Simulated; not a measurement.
# Si2O (triplet): PBE, r2SCAN, PBE0, B3LYP, CAM-B3LYP over vertical spin and charge gaps and displaced geometries, cc-pVDZ, part 2 of 3

Gaussian basis; cc-pVDZ, all electrons in the functionals.

## Step 16: PBE0, charge 0, triplet

Contents of in.yaml:

```yaml
crystal:
  periodic: [false, false, false]
  atoms:
    - {symbol: Si, position_ang: [0.000000, 0.000000, 1.638100]}
    - {symbol: O, position_ang: [0.000000, 0.000000, 0.000000]}
    - {symbol: Si, position_ang: [0.000000, 0.000000, -1.638100]}
basis:
  gaussian: {orbitals: cc-pVDZ}
magnetization: {spin_polarized: true, initial_magnetization: 2}
hamiltonian: {xc: {name: PBE0}}
output: {forces: true, orbitals: {seedname: orbitals}}
```

Started as:

```bash
> dft run in.yaml --threads 1 --pin off --events-out ev --progress --plain --max-ram 2393MiB
```

Output:

```text
Functional definition: PBE0
  name "PBE0"
  cite "Adamo & Barone, J. Chem. Phys. 110, 6158 (1999) doi:10.1063/1.478522"
  cite "Perdew, Burke & Ernzerhof, Phys. Rev. Lett. 77, 3865 (1996) doi:10.1103/PhysRevLett.77.3865"
  parent pbe
  parameter a = 0.25
  parameter kappa = 0.804
  parameter beta = 0.06672455060314922
  exchange = (1 - a)*pbe_x(kappa = kappa, mu = beta*pi^2/3) + a*exact_x
  correlation = pbe_c(beta = beta)
501 factors; integrals over basis functions are off by at most 4.9e-4 eV
mean field evaluation 1: about -17787.4623 eV, gradient 3.3e1 eV
mean field evaluation 2: about -17765.5592 eV, gradient 7.9e1 eV
mean field evaluation 4: about -17791.3757 eV, gradient 7.7e-1 eV
mean field evaluation 8: about -17791.4457 eV, gradient 1.2e-2 eV
mean field evaluation 16: about -17791.4457 eV, gradient 4.7e-5 eV
mean field evaluation 32: about -17791.3323 eV, gradient 1.4e0 eV
mean field -17791.44572892 eV, -653.8235710627 hartree, gradient 1.4e-6 eV, S^2 2.025133; 3 other end points of the search recorded, 0 dependent functions left out
the calculation of the forces begins
reference -17791.44575150 eV, -653.8235718926 hartree; 19, 17 occupied and 31, 33 virtual orbitals, 501 factors
Total energy: -17791.44575150 eV, -653.8235718926 hartree
Atom 0 at     0.000000     0.000000     1.638100 Å, force    -0.000000     0.000000     1.393577 eV/Å
Atom 1 at     0.000000     0.000000     0.000000 Å, force     0.000000    -0.000000    -0.000000 eV/Å
Atom 2 at     0.000000     0.000000    -1.638100 Å, force     0.000000     0.000000    -1.393577 eV/Å
Dipole moment:     0.000000    -0.000000    -0.000000 e Å
```

Wall time 2.9 s (1 thread of Arm Neoverse V2, shared host).

From the report: ⟨S²⟩ of the determinant 2.025 (pure triplet: 2.00).

## Step 17: PBE0, charge 0, singlet

Changes to in.yaml since step 16:

```diff
@@ -8,3 +8,3 @@
   gaussian: {orbitals: cc-pVDZ}
-magnetization: {spin_polarized: true, initial_magnetization: 2}
+magnetization: {spin_polarized: true, initial_magnetization: 0}
 hamiltonian: {xc: {name: PBE0}}
```

Same command.

Output:

```text
Functional definition: PBE0
  name "PBE0"
  cite "Adamo & Barone, J. Chem. Phys. 110, 6158 (1999) doi:10.1063/1.478522"
  cite "Perdew, Burke & Ernzerhof, Phys. Rev. Lett. 77, 3865 (1996) doi:10.1103/PhysRevLett.77.3865"
  parent pbe
  parameter a = 0.25
  parameter kappa = 0.804
  parameter beta = 0.06672455060314922
  exchange = (1 - a)*pbe_x(kappa = kappa, mu = beta*pi^2/3) + a*exact_x
  correlation = pbe_c(beta = beta)
501 factors; integrals over basis functions are off by at most 4.9e-4 eV
mean field evaluation 1: about -17786.7170 eV, gradient 3.3e1 eV
mean field evaluation 2: about -17764.4549 eV, gradient 7.9e1 eV
mean field evaluation 4: about -17790.5555 eV, gradient 5.8e-1 eV
mean field evaluation 8: about -17790.6165 eV, gradient 9.6e-3 eV
mean field evaluation 16: about -17790.7200 eV, gradient 7.2e-1 eV
mean field evaluation 32: about -17791.2603 eV, gradient 9.5e-4 eV
mean field evaluation 64: about -17790.9839 eV, gradient 2.8e-4 eV
mean field evaluation 96: about -17791.2396 eV, gradient 4.1e-3 eV
mean field -17791.26030256 eV, -653.8167567698 hartree, gradient 4.4e-6 eV, S^2 1.014051; 10 other end points of the search recorded, 0 dependent functions left out
the calculation of the forces begins
reference -17791.26032321 eV, -653.8167575287 hartree; 18, 18 occupied and 32, 32 virtual orbitals, 501 factors
Total energy: -17791.26032321 eV, -653.8167575287 hartree
Atom 0 at     0.000000     0.000000     1.638100 Å, force    -0.000000     0.000000     1.494307 eV/Å
Atom 1 at     0.000000     0.000000     0.000000 Å, force     0.000000    -0.000000    -0.000000 eV/Å
Atom 2 at     0.000000     0.000000    -1.638100 Å, force     0.000000     0.000000    -1.494307 eV/Å
Dipole moment:     0.000000    -0.000000    -0.000000 e Å
```

Wall time 9.5 s (1 thread of Arm Neoverse V2, shared host).

From the report: ⟨S²⟩ of the determinant 1.014 (pure singlet: 0.00). The determinant is far from a pure spin state, so its energy mixes those of several spin states (harmless only where they are near-degenerate, as at dissociation).

From charge 0, triplet: +0.185 eV.

## Step 18: PBE0, charge 0, quintet

Changes to in.yaml since step 17:

```diff
@@ -8,4 +8,4 @@
   gaussian: {orbitals: cc-pVDZ}
-magnetization: {spin_polarized: true, initial_magnetization: 0}
+magnetization: {spin_polarized: true, initial_magnetization: 4}
 hamiltonian: {xc: {name: PBE0}}
-output: {forces: true, orbitals: {seedname: orbitals}}
+output: {orbitals: {seedname: orbitals}}
```

Same command.

Output (excerpt; [...] marks lines left out):

```text
Functional definition: PBE0
  name "PBE0"
  cite "Adamo & Barone, J. Chem. Phys. 110, 6158 (1999) doi:10.1063/1.478522"
  cite "Perdew, Burke & Ernzerhof, Phys. Rev. Lett. 77, 3865 (1996) doi:10.1103/PhysRevLett.77.3865"
  parent pbe
[...]
501 factors; integrals over basis functions are off by at most 4.9e-4 eV
[...]
mean field -17787.64802230 eV, -653.6840079187 hartree, gradient 2.6e-5 eV, S^2 6.006337; 5 other end points of the search recorded, 0 dependent functions left out
reference -17787.64804390 eV, -653.6840087123 hartree; 20, 16 occupied and 30, 34 virtual orbitals, 501 factors
Total energy: -17787.64804390 eV, -653.6840087123 hartree
```

It took 4.4 s on 1 thread of Arm Neoverse V2, shared host.

From the report: ⟨S²⟩ of the determinant 6.006 (pure quintet: 6.00).

From charge 0, triplet: +3.798 eV.

## Step 19: PBE0, charge 1, doublet

Changes to in.yaml since step 18:

```diff
@@ -8,4 +8,5 @@
   gaussian: {orbitals: cc-pVDZ}
-magnetization: {spin_polarized: true, initial_magnetization: 4}
+total_charge: 1
+magnetization: {spin_polarized: true, initial_magnetization: 1}
 hamiltonian: {xc: {name: PBE0}}
-output: {orbitals: {seedname: orbitals}}
+output: {forces: true, orbitals: {seedname: orbitals}}
```

The command is unchanged.

Output:

```text
Functional definition: PBE0
  name "PBE0"
  cite "Adamo & Barone, J. Chem. Phys. 110, 6158 (1999) doi:10.1063/1.478522"
  cite "Perdew, Burke & Ernzerhof, Phys. Rev. Lett. 77, 3865 (1996) doi:10.1103/PhysRevLett.77.3865"
  parent pbe
  parameter a = 0.25
  parameter kappa = 0.804
  parameter beta = 0.06672455060314922
  exchange = (1 - a)*pbe_x(kappa = kappa, mu = beta*pi^2/3) + a*exact_x
  correlation = pbe_c(beta = beta)
497 factors; integrals over basis functions are off by at most 4.9e-4 eV
mean field evaluation 1: about -17767.9066 eV, gradient 6.7e1 eV
mean field evaluation 2: about -17670.0287 eV, gradient 1.4e2 eV
mean field evaluation 4: about -17784.7589 eV, gradient 2.5e0 eV
mean field evaluation 8: about -17784.8332 eV, gradient 9.2e-2 eV
mean field evaluation 16: about -17784.8332 eV, gradient 1.3e-5 eV
mean field -17784.83324733 eV, -653.5805668464 hartree, gradient 1.3e-5 eV, S^2 0.761651; 1 other end points of the search recorded, 0 dependent functions left out
the calculation of the forces begins
reference -17784.83326973 eV, -653.5805676696 hartree; 18, 17 occupied and 32, 33 virtual orbitals, 497 factors
Total energy: -17784.83326973 eV, -653.5805676696 hartree
Atom 0 at     0.000000     0.000000     1.638100 Å, force    -0.000000     0.000000     1.349026 eV/Å
Atom 1 at     0.000000     0.000000     0.000000 Å, force     0.000000    -0.000000    -0.000000 eV/Å
Atom 2 at     0.000000     0.000000    -1.638100 Å, force     0.000000     0.000000    -1.349026 eV/Å
Dipole moment:     0.000000    -0.000000    -0.000000 e Å
```

Wall time 2.3 s (1 thread of Arm Neoverse V2, shared host).

From the report: ⟨S²⟩ of the determinant 0.762 (pure doublet: 0.75).

From charge 0, triplet: +6.612 eV.

## Step 20: PBE0, charge 1, quartet

Changes to in.yaml since step 19:

```diff
@@ -9,4 +9,4 @@
 total_charge: 1
-magnetization: {spin_polarized: true, initial_magnetization: 1}
+magnetization: {spin_polarized: true, initial_magnetization: 3}
 hamiltonian: {xc: {name: PBE0}}
-output: {forces: true, orbitals: {seedname: orbitals}}
+output: {orbitals: {seedname: orbitals}}
```

Same command.

Output (excerpt; [...] marks lines left out):

```text
Functional definition: PBE0
  name "PBE0"
  cite "Adamo & Barone, J. Chem. Phys. 110, 6158 (1999) doi:10.1063/1.478522"
  cite "Perdew, Burke & Ernzerhof, Phys. Rev. Lett. 77, 3865 (1996) doi:10.1103/PhysRevLett.77.3865"
  parent pbe
[...]
497 factors; integrals over basis functions are off by at most 4.9e-4 eV
[...]
mean field -17781.36693607 eV, -653.4531822571 hartree, gradient 3.1e-5 eV, S^2 3.759554; 3 other end points of the search recorded, 0 dependent functions left out
reference -17781.36695987 eV, -653.4531831318 hartree; 19, 16 occupied and 31, 34 virtual orbitals, 497 factors
Total energy: -17781.36695987 eV, -653.4531831318 hartree
```

It took 4 s on 1 thread of Arm Neoverse V2, shared host.

From the report: ⟨S²⟩ of the determinant 3.760 (pure quartet: 3.75).

From charge 0, triplet: +10.079 eV.

## Step 21: PBE0, displaced geometry v1

Contents of in.yaml:

```yaml
crystal:
  periodic: [false, false, false]
  atoms:
    - {symbol: Si, position_ang: [-0.015433, -0.009008, 1.659740]}
    - {symbol: O, position_ang: [-0.016266, -0.025151, 0.010487]}
    - {symbol: Si, position_ang: [0.031698, 0.034159, -1.670227]}
basis:
  gaussian: {orbitals: cc-pVDZ}
magnetization: {spin_polarized: true, initial_magnetization: 2}
hamiltonian: {xc: {name: PBE0}}
output: {forces: true, orbitals: {seedname: orbitals}}
```

Launched as before.

Output:

```text
Functional definition: PBE0
  name "PBE0"
  cite "Adamo & Barone, J. Chem. Phys. 110, 6158 (1999) doi:10.1063/1.478522"
  cite "Perdew, Burke & Ernzerhof, Phys. Rev. Lett. 77, 3865 (1996) doi:10.1103/PhysRevLett.77.3865"
  parent pbe
  parameter a = 0.25
  parameter kappa = 0.804
  parameter beta = 0.06672455060314922
  exchange = (1 - a)*pbe_x(kappa = kappa, mu = beta*pi^2/3) + a*exact_x
  correlation = pbe_c(beta = beta)
499 factors; integrals over basis functions are off by at most 5.2e-4 eV
mean field evaluation 1: about -17787.4288 eV, gradient 3.3e1 eV
mean field evaluation 2: about -17762.1222 eV, gradient 8.3e1 eV
mean field evaluation 4: about -17791.3618 eV, gradient 2.5e0 eV
mean field evaluation 8: about -17791.4865 eV, gradient 3.4e-1 eV
mean field evaluation 16: about -17791.4883 eV, gradient 1.9e-4 eV
mean field evaluation 32: about -17791.4115 eV, gradient 6.3e-1 eV
mean field -17791.48827996 eV, -653.8251347846 hartree, gradient 2.1e-6 eV, S^2 2.026822; 4 other end points of the search recorded, 0 dependent functions left out
the calculation of the forces begins
reference -17791.48830258 eV, -653.8251356160 hartree; 19, 17 occupied and 31, 33 virtual orbitals, 499 factors
Total energy: -17791.48830258 eV, -653.8251356160 hartree
Atom 0 at    -0.015433    -0.009008     1.659740 Å, force    -0.031932    -0.043350     0.689807 eV/Å
Atom 1 at    -0.016266    -0.025151     0.010487 Å, force     0.058508     0.086207    -0.511082 eV/Å
Atom 2 at     0.031698     0.034159    -1.670227 Å, force    -0.026576    -0.042857    -0.178725 eV/Å
Dipole moment:     0.006795     0.010984     0.048703 e Å
```

Run time: 3.9 s. Hardware: 1 thread of Arm Neoverse V2, shared host.

From the report: ⟨S²⟩ of the determinant 2.027 (pure triplet: 2.00).

From charge 0, triplet: -0.043 eV.

Orbitals, density, ELF and potential are computed afterwards from the orbital file.

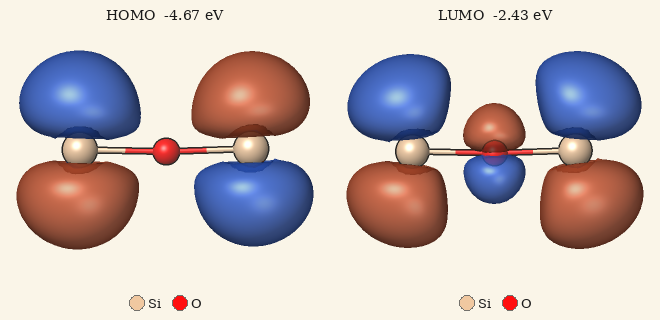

Frontier orbitals at PBE0/cc-pVDZ (alpha spin); each surface holds 70 % of the orbital's density, blue and red mark the sign.

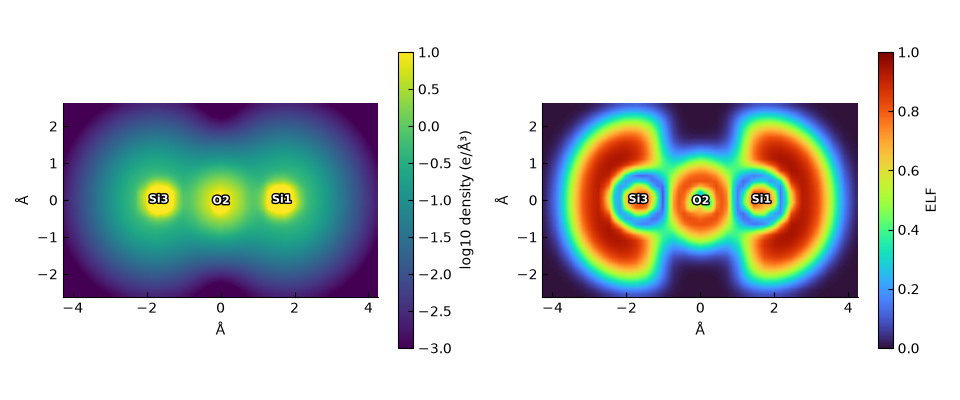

Density (left) and ELF (right) in a plane through or near 3 of the atoms.

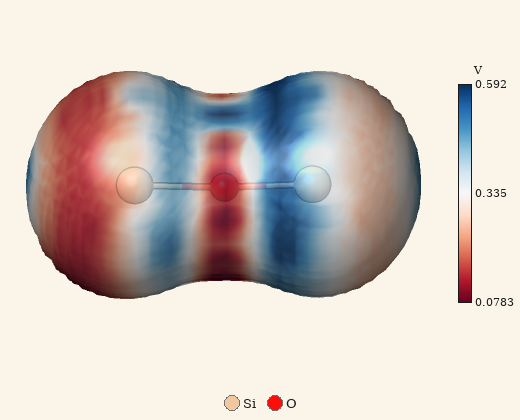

The potential that a unit positive charge feels on the 0.002 e/bohr³ surface, from 0.08 V near O2 to 0.59 V near Si1.

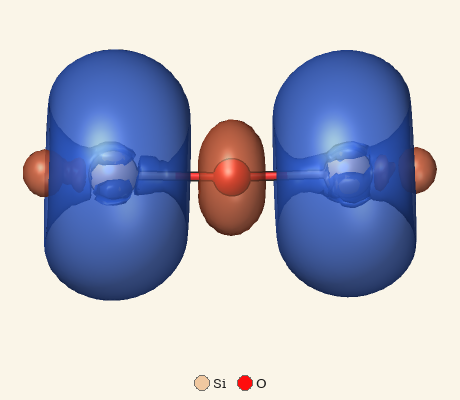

Spin density at ±0.02 e/Å³ (alpha excess blue, beta excess red).

## Step 22: PBE0, displaced geometry v2

Contents of in.yaml:

```yaml
crystal:
  periodic: [false, false, false]
  atoms:
    - {symbol: Si, position_ang: [0.084376, 0.005225, 1.633098]}
    - {symbol: O, position_ang: [-0.080498, 0.013599, 0.006591]}
    - {symbol: Si, position_ang: [-0.003878, -0.018825, -1.639689]}
basis:
  gaussian: {orbitals: cc-pVDZ}
magnetization: {spin_polarized: true, initial_magnetization: 2}
hamiltonian: {xc: {name: PBE0}}
output: {orbitals: {seedname: orbitals}}
```

The command is unchanged.

Output (excerpt; [...] marks lines left out):

```text
Functional definition: PBE0
  name "PBE0"
  cite "Adamo & Barone, J. Chem. Phys. 110, 6158 (1999) doi:10.1063/1.478522"
  cite "Perdew, Burke & Ernzerhof, Phys. Rev. Lett. 77, 3865 (1996) doi:10.1103/PhysRevLett.77.3865"
  parent pbe
[...]
499 factors; integrals over basis functions are off by at most 4.8e-4 eV
[...]
mean field -17791.43193691 eV, -653.8230642158 hartree, gradient 8.1e-6 eV, S^2 2.025336; 6 other end points of the search recorded, 0 dependent functions left out
reference -17791.43195931 eV, -653.8230650389 hartree; 19, 17 occupied and 31, 33 virtual orbitals, 499 factors
Total energy: -17791.43195931 eV, -653.8230650389 hartree
```

Run time: 3.9 s. Hardware: 1 thread of Arm Neoverse V2, shared host.

From the report: ⟨S²⟩ of the determinant 2.025 (pure triplet: 2.00).

From charge 0, triplet: +0.014 eV.

## Step 23: B3LYP, charge 0, triplet

Contents of in.yaml:

```yaml
crystal:
  periodic: [false, false, false]
  atoms:
    - {symbol: Si, position_ang: [0.000000, 0.000000, 1.638100]}
    - {symbol: O, position_ang: [0.000000, 0.000000, 0.000000]}
    - {symbol: Si, position_ang: [0.000000, 0.000000, -1.638100]}
basis:
  gaussian: {orbitals: cc-pVDZ}
magnetization: {spin_polarized: true, initial_magnetization: 2}
hamiltonian: {xc: {name: B3LYP}}
```

Launched as before.

Output (excerpt; [...] marks lines left out):

```text
Functional definition: B3LYP
  name "B3LYP"
  cite "Stephens, Devlin, Chabalowski & Frisch, J. Phys. Chem. 98, 11623 (1994) doi:10.1021/j100096a001"
  cite "Becke, Phys. Rev. A 38, 3098 (1988) doi:10.1103/PhysRevA.38.3098"
  cite "Lee, Yang & Parr, Phys. Rev. B 37, 785 (1988) doi:10.1103/PhysRevB.37.785"
  cite "Vosko, Wilk & Nusair, Can. J. Phys. 58, 1200 (1980) doi:10.1139/p80-159"
[...]
501 factors; integrals over basis functions are off by at most 4.9e-4 eV
[...]
mean field -17801.37021776 eV, -654.1882893004 hartree, gradient 8.3e-6 eV, S^2 2.015806; 1 other end points of the search recorded, 0 dependent functions left out
reference -17801.37041083 eV, -654.1882963957 hartree; 19, 17 occupied and 31, 33 virtual orbitals, 501 factors
Total energy: -17801.37041083 eV, -654.1882963957 hartree
```

Wall time 2.4 s (1 thread of Arm Neoverse V2, shared host).

From the report: ⟨S²⟩ of the determinant 2.016 (pure triplet: 2.00).

## Step 24: B3LYP, charge 0, singlet

Changes to in.yaml since step 23:

```diff
@@ -8,3 +8,3 @@
   gaussian: {orbitals: cc-pVDZ}
-magnetization: {spin_polarized: true, initial_magnetization: 2}
+magnetization: {spin_polarized: true, initial_magnetization: 0}
 hamiltonian: {xc: {name: B3LYP}}
```

The command is unchanged.

Output (excerpt; [...] marks lines left out):

```text
Functional definition: B3LYP
  name "B3LYP"
  cite "Stephens, Devlin, Chabalowski & Frisch, J. Phys. Chem. 98, 11623 (1994) doi:10.1021/j100096a001"
  cite "Becke, Phys. Rev. A 38, 3098 (1988) doi:10.1103/PhysRevA.38.3098"
  cite "Lee, Yang & Parr, Phys. Rev. B 37, 785 (1988) doi:10.1103/PhysRevB.37.785"
  cite "Vosko, Wilk & Nusair, Can. J. Phys. 58, 1200 (1980) doi:10.1139/p80-159"
[...]
501 factors; integrals over basis functions are off by at most 4.9e-4 eV
[...]
mean field -17801.21039677 eV, -654.1824159875 hartree, gradient 9.1e-6 eV, S^2 1.012016; 16 other end points of the search recorded, 0 dependent functions left out
reference -17801.21059009 eV, -654.1824230919 hartree; 18, 18 occupied and 32, 32 virtual orbitals, 501 factors
Total energy: -17801.21059009 eV, -654.1824230919 hartree
```

It took 16 s on 1 thread of Arm Neoverse V2, shared host.

From the report: ⟨S²⟩ of the determinant 1.012 (pure singlet: 0.00). The determinant is far from a pure spin state, so its energy mixes those of several spin states (harmless only where they are near-degenerate, as at dissociation).

From charge 0, triplet: +0.160 eV.

## Step 25: B3LYP, charge 0, quintet

Changes to in.yaml since step 24:

```diff
@@ -8,3 +8,3 @@
   gaussian: {orbitals: cc-pVDZ}
-magnetization: {spin_polarized: true, initial_magnetization: 0}
+magnetization: {spin_polarized: true, initial_magnetization: 4}
 hamiltonian: {xc: {name: B3LYP}}
```

The command is unchanged.

Output (excerpt; [...] marks lines left out):

```text
Functional definition: B3LYP
  name "B3LYP"
  cite "Stephens, Devlin, Chabalowski & Frisch, J. Phys. Chem. 98, 11623 (1994) doi:10.1021/j100096a001"
  cite "Becke, Phys. Rev. A 38, 3098 (1988) doi:10.1103/PhysRevA.38.3098"
  cite "Lee, Yang & Parr, Phys. Rev. B 37, 785 (1988) doi:10.1103/PhysRevB.37.785"
  cite "Vosko, Wilk & Nusair, Can. J. Phys. 58, 1200 (1980) doi:10.1139/p80-159"
[...]
501 factors; integrals over basis functions are off by at most 4.9e-4 eV
[...]
mean field -17797.24798078 eV, -654.0367998858 hartree, gradient 3.7e-5 eV, S^2 6.005252; 5 other end points of the search recorded, 0 dependent functions left out
reference -17797.24816296 eV, -654.0368065808 hartree; 20, 16 occupied and 30, 34 virtual orbitals, 501 factors
Total energy: -17797.24816296 eV, -654.0368065808 hartree
```

Wall time 4.1 s (1 thread of Arm Neoverse V2, shared host).

From the report: ⟨S²⟩ of the determinant 6.005 (pure quintet: 6.00).

From charge 0, triplet: +4.122 eV.

## Step 26: B3LYP, charge 1, doublet

Changes to in.yaml since step 25:

```diff
@@ -8,3 +8,4 @@
   gaussian: {orbitals: cc-pVDZ}
-magnetization: {spin_polarized: true, initial_magnetization: 4}
+total_charge: 1
+magnetization: {spin_polarized: true, initial_magnetization: 1}
 hamiltonian: {xc: {name: B3LYP}}
```

Launched as before.

Output (excerpt; [...] marks lines left out):

```text
Functional definition: B3LYP
  name "B3LYP"
  cite "Stephens, Devlin, Chabalowski & Frisch, J. Phys. Chem. 98, 11623 (1994) doi:10.1021/j100096a001"
  cite "Becke, Phys. Rev. A 38, 3098 (1988) doi:10.1103/PhysRevA.38.3098"
  cite "Lee, Yang & Parr, Phys. Rev. B 37, 785 (1988) doi:10.1103/PhysRevB.37.785"
  cite "Vosko, Wilk & Nusair, Can. J. Phys. 58, 1200 (1980) doi:10.1139/p80-159"
[...]
497 factors; integrals over basis functions are off by at most 4.9e-4 eV
[...]
mean field -17794.84266402 eV, -653.9484061251 hartree, gradient 6.1e-5 eV, S^2 0.757788; 1 other end points of the search recorded, 0 dependent functions left out
reference -17794.84285809 eV, -653.9484132570 hartree; 18, 17 occupied and 32, 33 virtual orbitals, 497 factors
Total energy: -17794.84285809 eV, -653.9484132570 hartree
```

Run time: 2 s. Hardware: 1 thread of Arm Neoverse V2, shared host.

From the report: ⟨S²⟩ of the determinant 0.758 (pure doublet: 0.75).

From charge 0, triplet: +6.528 eV.

## Step 27: B3LYP, charge 1, quartet

Changes to in.yaml since step 26:

```diff
@@ -9,3 +9,3 @@
 total_charge: 1
-magnetization: {spin_polarized: true, initial_magnetization: 1}
+magnetization: {spin_polarized: true, initial_magnetization: 3}
 hamiltonian: {xc: {name: B3LYP}}
```

Same command.

Output (excerpt; [...] marks lines left out):

```text
Functional definition: B3LYP
  name "B3LYP"
  cite "Stephens, Devlin, Chabalowski & Frisch, J. Phys. Chem. 98, 11623 (1994) doi:10.1021/j100096a001"
  cite "Becke, Phys. Rev. A 38, 3098 (1988) doi:10.1103/PhysRevA.38.3098"
  cite "Lee, Yang & Parr, Phys. Rev. B 37, 785 (1988) doi:10.1103/PhysRevB.37.785"
  cite "Vosko, Wilk & Nusair, Can. J. Phys. 58, 1200 (1980) doi:10.1139/p80-159"
[...]
497 factors; integrals over basis functions are off by at most 4.9e-4 eV
[...]
mean field -17791.08085918 eV, -653.8101623470 hartree, gradient 6.7e-6 eV, S^2 3.757233; 5 other end points of the search recorded, 0 dependent functions left out
reference -17791.08105565 eV, -653.8101695673 hartree; 19, 16 occupied and 31, 34 virtual orbitals, 497 factors
Total energy: -17791.08105565 eV, -653.8101695673 hartree
```

It took 4.1 s on 1 thread of Arm Neoverse V2, shared host.

From the report: ⟨S²⟩ of the determinant 3.757 (pure quartet: 3.75).

From charge 0, triplet: +10.289 eV.

## Step 28: B3LYP, displaced geometry v1

Contents of in.yaml:

```yaml
crystal:
  periodic: [false, false, false]
  atoms:
    - {symbol: Si, position_ang: [-0.015433, -0.009008, 1.659740]}
    - {symbol: O, position_ang: [-0.016266, -0.025151, 0.010487]}
    - {symbol: Si, position_ang: [0.031698, 0.034159, -1.670227]}
basis:
  gaussian: {orbitals: cc-pVDZ}
magnetization: {spin_polarized: true, initial_magnetization: 2}
hamiltonian: {xc: {name: B3LYP}}
```

The command is unchanged.

Output (excerpt; [...] marks lines left out):

```text
Functional definition: B3LYP
  name "B3LYP"
  cite "Stephens, Devlin, Chabalowski & Frisch, J. Phys. Chem. 98, 11623 (1994) doi:10.1021/j100096a001"
  cite "Becke, Phys. Rev. A 38, 3098 (1988) doi:10.1103/PhysRevA.38.3098"
  cite "Lee, Yang & Parr, Phys. Rev. B 37, 785 (1988) doi:10.1103/PhysRevB.37.785"
  cite "Vosko, Wilk & Nusair, Can. J. Phys. 58, 1200 (1980) doi:10.1139/p80-159"
[...]
499 factors; integrals over basis functions are off by at most 5.2e-4 eV
[...]
mean field -17801.42143055 eV, -654.1901713360 hartree, gradient 1.2e-5 eV, S^2 2.016883; 4 other end points of the search recorded, 0 dependent functions left out
reference -17801.42162389 eV, -654.1901784409 hartree; 19, 17 occupied and 31, 33 virtual orbitals, 499 factors
Total energy: -17801.42162389 eV, -654.1901784409 hartree
```

It took 3.3 s on 1 thread of Arm Neoverse V2, shared host.

From the report: ⟨S²⟩ of the determinant 2.017 (pure triplet: 2.00).

From charge 0, triplet: -0.051 eV.

(Part 2 of 3 ends here.)
